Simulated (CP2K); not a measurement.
# CH2Cl2 (dichloromethane): BLYP-D3(BJ)/DZVP-MOLOPT-SR-GTH (core potential)

What is the vertical ionisation energy of CH2Cl2 (dichloromethane) at BLYP-D3(BJ)/DZVP-MOLOPT-SR-GTH (core potential)? 

The results are computed with CP2K 2026.2.

2 further runs of the same task are left out: 1 that didn't finish, 1 set aside as unsound or not needed.

**The experiment to reproduce.**

NIST CCCBDB quotes, for the gas: dipole moment 1.6 D.

How close the calculation comes is told below.

## (1) The structure to begin with

CH2Cl2: 5 atoms, total charge 0, spin state singlet. As SMILES, `ClCCl`. The shape is that of a PBE0-D4/def2-TZVP optimisation.

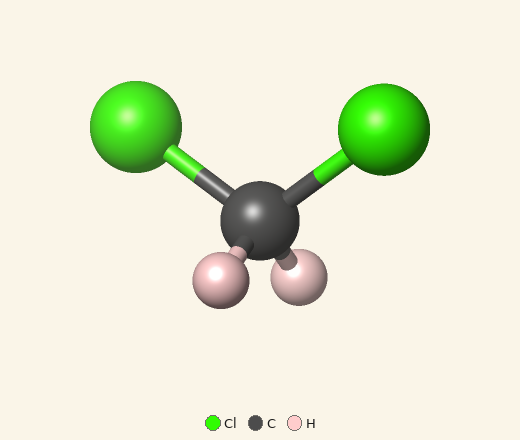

Viewed from a chosen angle; chlorine green, carbon dark grey, hydrogen pink.

## (2) The energy at BLYP-D3(BJ)/DZVP-MOLOPT-SR-GTH (core potential)

The input, run.inp:

```
&force_eval
   method Quickstep
   &dft
      basis_set_file_name BASIS_MOLOPT
      potential_file_name GTH_POTENTIALS
      # Quickstep
      &qs
         method GPW
         eps_default 1.0E-10
      &end
      &mgrid
         cutoff 400
         rel_cutoff 50
         ngrids 4
      &end
      # cluster boundary conditions
      &poisson
         periodic NONE
         poisson_solver MULTIPOLE
      &end
      &scf
         scf_guess ATOMIC
         eps_scf 1.0E-06
         max_scf 50
         &ot
            minimizer DIIS
            preconditioner FULL_ALL
         &end
         &outer_scf
            eps_scf 1.0E-06
            max_scf 5
         &end
      &end
      &xc
         &xc_functional BLYP
         &end
         &vdw_potential
            potential_type PAIR_POTENTIAL
            &pair_potential
               type DFTD3(BJ)
               parameter_file_name dftd3.dat
               reference_functional BLYP
               r_cutoff 15
            &end
         &end
      &end
      # extra output
      &print
         &moments
            periodic F
            reference COM
            max_moment 1
         &end
         &mo_cubes
            nlumo 1
            nhomo -1
            write_cube F
         &end
         &hirshfeld OFF
         &end
      &end
   &end
   # atoms, cell and kinds
   &subsys
      &cell
         abc 9.2 9.3 9
         periodic NONE
      &end
      &coord
         Cl     5.680580     4.157455     4.737435
         C      3.948740     4.413455     4.534965
         Cl     3.575610     5.780575     3.487315
         H      3.524820     3.519425     4.087985
         H      3.519420     4.609725     5.512685
      &end
      &kind Cl
         basis_set DZVP-MOLOPT-SR-GTH-q7
         potential GTH-BLYP-q7
      &end
      &kind C
         basis_set DZVP-MOLOPT-SR-GTH-q4
         potential GTH-BLYP-q4
      &end
      &kind H
         basis_set DZVP-MOLOPT-SR-GTH-q1
         potential GTH-BLYP-q1
      &end
   &end
&end

&global
   project_name run
   run_type ENERGY
   print_level MEDIUM
&end
```

Launch:

```sh
$ OMP_NUM_THREADS=1 cp2k.psmp -i run.inp -o run.out
```

The program printed:

```text
CP2K| version string:                                       CP2K version 2026.2
[...]
 GLOBAL| Method name                                                        CP2K
[...]
 GLOBAL| Run type                                                         ENERGY
[...]
 DFT| Spin restricted Kohn-Sham (RKS) calculation                            RKS
 DFT| Multiplicity                                                             1
[...]
 DFT| Charge                                                                   0
[...]
 FUNCTIONAL| BECKE88:
 FUNCTIONAL| LYP:
[...]
 QS| Method:                                                                 GPW
[...]
 QS| Density cutoff [a.u.]:                                                200.0
[...]
 QS| Relative density cutoff [a.u.]:                                        25.0
[...]
                             - Atoms:                                          5
[...]
                             - Spherical basis functions:                     49
[...]
 Number of electrons:                                                         20
[...]
     1 OT DIIS     0.15E+00    0.6     0.21218671       -35.3242287687 -3.53E+01
[...]
    23 OT DIIS     0.15E+00    0.6     0.00000075       -36.7260935937 -1.55E-11
  *** SCF run converged in    23 steps ***
[...]
  Overlap energy of the core charge distribution:               0.00000069136189
  Self energy of the core charge distribution:                -83.59947257020799
  Core Hamiltonian energy:                                     20.73480949218095
  Hartree energy:                                              34.32832178003844
  Exchange-correlation energy:                                 -8.18166018006749
  Dispersion energy:                                           -0.00809280699478
  Total energy:                                               -36.72609359368898
[...]
                     Mulliken Population Analysis
 #  Atom  Element  Kind  Atomic population                           Net charge
       1     Cl       1          7.010816                             -0.010816
       2     C        2          4.168454                             -0.168454
       3     Cl       1          7.011768                             -0.011768
       4     H        3          0.904543                              0.095457
       5     H        3          0.904420                              0.095580
 # Total charge                             20.000000                  0.000000
[...]
  Dipole moment [Debye]
    X= -0.9752452E+00 Y= -0.8053599E+00 Z=  0.6160258E+00  Total=      1.4068389
[...]
 HOMO - LUMO gap [eV] :    6.211497
 ENERGY| Total FORCE_EVAL ( QS ) energy [hartree]            -36.726093593688979
[...]
```

It took 16 s on 1 thread of Arm Neoverse V2, shared host; peak memory 0.74 GiB.

## (3) The doublet cation at the same level

The input, mol.inp:

```
&GLOBAL
  PROJECT_NAME mol
  RUN_TYPE ENERGY
  PRINT_LEVEL MEDIUM
&END GLOBAL

&FORCE_EVAL
  METHOD QS
  &DFT
    BASIS_SET_FILE_NAME BASIS_MOLOPT
    POTENTIAL_FILE_NAME GTH_POTENTIALS
    CHARGE 1
    MULTIPLICITY 2
    UKS T
    &QS
      METHOD GPW
      EPS_DEFAULT 1.0E-10
    &END QS
    &MGRID
      CUTOFF 400
      REL_CUTOFF 50
      NGRIDS 4
    &END MGRID
    &POISSON
      PERIODIC NONE
      POISSON_SOLVER MULTIPOLE
    &END POISSON
    &SCF
      SCF_GUESS ATOMIC
      EPS_SCF 1.0E-06
      MAX_SCF 40
      &OT
        MINIMIZER DIIS
        PRECONDITIONER FULL_ALL
      &END OT
      &OUTER_SCF
        EPS_SCF 1.0E-06
        MAX_SCF 10
      &END OUTER_SCF
    &END SCF
    &XC
      &XC_FUNCTIONAL BLYP
      &END XC_FUNCTIONAL
      &VDW_POTENTIAL
        POTENTIAL_TYPE PAIR_POTENTIAL
        &PAIR_POTENTIAL
          TYPE DFTD3(BJ)
          PARAMETER_FILE_NAME dftd3.dat
          REFERENCE_FUNCTIONAL BLYP
          R_CUTOFF 15
        &END PAIR_POTENTIAL
      &END VDW_POTENTIAL
    &END XC
    &PRINT
      &MOMENTS
        PERIODIC F
        REFERENCE COM
        MAX_MOMENT 1
      &END MOMENTS
      &MO_CUBES
        NLUMO 3
        NHOMO -1
        WRITE_CUBE F
      &END MO_CUBES
      &HIRSHFELD OFF
      &END HIRSHFELD
    &END PRINT
  &END DFT
  &SUBSYS
    &CELL
      ABC 9.2 9.3 9
      PERIODIC NONE
    &END CELL
    &COORD
      Cl     5.680580     4.157455     4.737435
      C      3.948740     4.413455     4.534965
      Cl     3.575610     5.780575     3.487315
      H      3.524820     3.519425     4.087985
      H      3.519420     4.609725     5.512685
    &END COORD
    &KIND Cl
      BASIS_SET DZVP-MOLOPT-SR-GTH-q7
      POTENTIAL GTH-BLYP-q7
    &END KIND
    &KIND C
      BASIS_SET DZVP-MOLOPT-SR-GTH-q4
      POTENTIAL GTH-BLYP-q4
    &END KIND
    &KIND H
      BASIS_SET DZVP-MOLOPT-SR-GTH-q1
      POTENTIAL GTH-BLYP-q1
    &END KIND
  &END SUBSYS
&END FORCE_EVAL
```

Launch:

```sh
$ OMP_NUM_THREADS=1 cp2k.psmp mol.inp > mol.out
```

The program printed:

```text
CP2K| version string:                                       CP2K version 2026.2
[...]
 GLOBAL| Method name                                                        CP2K
[...]
 GLOBAL| Run type                                                         ENERGY
[...]
 DFT| Spin unrestricted (spin-polarized) Kohn-Sham calculation               UKS
 DFT| Multiplicity                                                             2
[...]
 DFT| Charge                                                                   1
[...]
 FUNCTIONAL| BECKE88:
 FUNCTIONAL| LYP:
[...]
 QS| Method:                                                                 GPW
[...]
 QS| Density cutoff [a.u.]:                                                200.0
[...]
 QS| Relative density cutoff [a.u.]:                                        25.0
[...]
                             - Atoms:                                          5
[...]
                             - Spherical basis functions:                     49
[...]
 Number of electrons:                                                         10
[...]
     1 OT DIIS     0.15E+00    1.2     0.11322948       -34.8963496088 -3.49E+01
[...]
    13 OT DIIS     0.15E+00    1.3     0.00000060       -36.3442319409 -1.31E-09
  *** SCF run converged in    13 steps ***
[...]
  Overlap energy of the core charge distribution:               0.00000069136189
  Self energy of the core charge distribution:                -83.59947257020799
  Core Hamiltonian energy:                                     20.27931411327674
  Hartree energy:                                              34.80558026296472
  Exchange-correlation energy:                                 -7.82156163128649
  Dispersion energy:                                           -0.00809280699478
  Total energy:                                               -36.34423194088590
[...]
                     Mulliken Population Analysis
 #  Atom  Element  Kind  Atomic population (alpha,beta) Net charge  Spin moment
       1     Cl       1         3.513216     3.088445     0.398339     0.424771
       2     C        2         2.058523     2.034221    -0.092744     0.024302
       3     Cl       1         3.512800     3.090957     0.396243     0.421844
       4     H        3         0.457740     0.393191     0.149069     0.064549
       5     H        3         0.457721     0.393186     0.149093     0.064535
 # Total charge and spin       10.000000     9.000000     1.000000     1.000000
[...]
  Dipole moment [Debye]
    X= -0.1300506E+01 Y= -0.1080185E+01 Z=  0.8257110E+00  Total=      1.8814655
[...]
 HOMO - LUMO gap [eV] :    0.293488
 ENERGY| Total FORCE_EVAL ( QS ) energy [hartree]            -36.344231940885905
[...]
```

Wall time 68 s (1 thread of Arm Neoverse V2, shared host); peak memory 0.95 GiB.

## (4) Outcome

At BLYP-D3(BJ)/DZVP-MOLOPT-SR-GTH (core potential):

| quantity | value |
| --- | --- |
| singlet CH2Cl2: total energy | -36.72609 Eh |
| singlet CH2Cl2: dipole moment | 1.41 D |
| singlet CH2Cl2: HOMO energy | -6.94 eV |
| singlet CH2Cl2: LUMO energy | -0.72 eV |
| singlet CH2Cl2: HOMO–LUMO gap | 6.21 eV |
| singlet CH2Cl2: dispersion energy | -21.25 kJ/mol |
| doublet cation: total energy | -36.34423 Eh |
| doublet cation: HOMO energy (highest over α and β) | -14.15 eV |
| doublet cation: LUMO energy (lowest over α and β) | -13.86 eV |
| doublet cation: dispersion energy | -21.25 kJ/mol |
| doublet cation: ⟨S²⟩ | 0.752 |
| vertical ionisation energy (to the doublet cation) | 10.391 eV |

In words: Removing an electron at fixed nuclei costs 10.39 eV (240 kcal/mol). The negative HOMO energy of the first species, 6.94 eV, lies 3.46 eV below that difference. At BLYP-D3(BJ)/DZVP-MOLOPT-SR-GTH: Experiment gives 1.60 D for the dipole moment (NIST CCCBDB), so the computed value is 0.19 D (12 %) too low.
